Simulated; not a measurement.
# Heat capacity of SnAs from its phonons

SnAs (space group Fm3̄m, No. 225); a = 5.812 Å. The phonons behind the curve were computed with PBE from force constants that density-functional perturbation theory gave on 4 × 4 × 4 wavevectors.

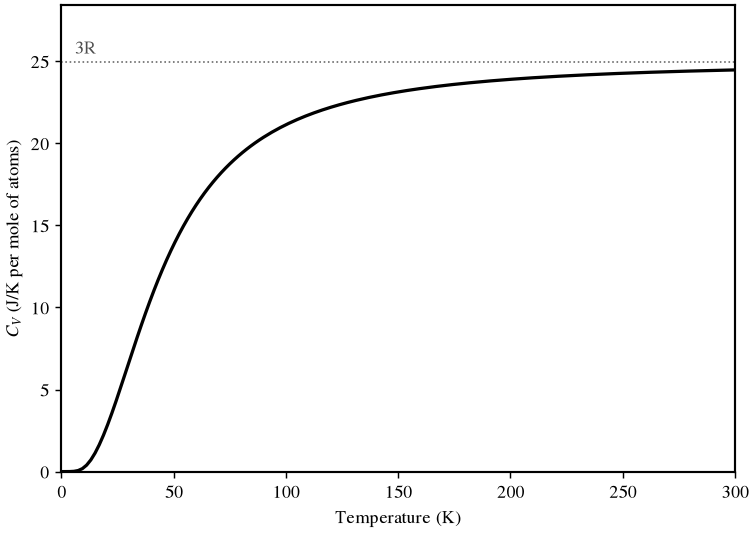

At 300 K the heat capacity is 24.5 J/K per mole of atoms, 98 % of the classical 3R = 24.9. Half of 3R is reached at 46 K and 90 % at 126 K. The highest phonon frequency is 141 cm⁻¹, which corresponds to 203 K: far below that temperature the stiffest modes are hardly excited. All of this is harmonic, at constant volume.

Measured cost: 2.7 min on 16 threads of Arm Neoverse V2, shared host (DFPT phonons and electron-phonon coupling, PBE, SnAs, 2 atoms, k-mesh 8×8×8, cutoff 1034 eV, q-mesh 4×4×4).
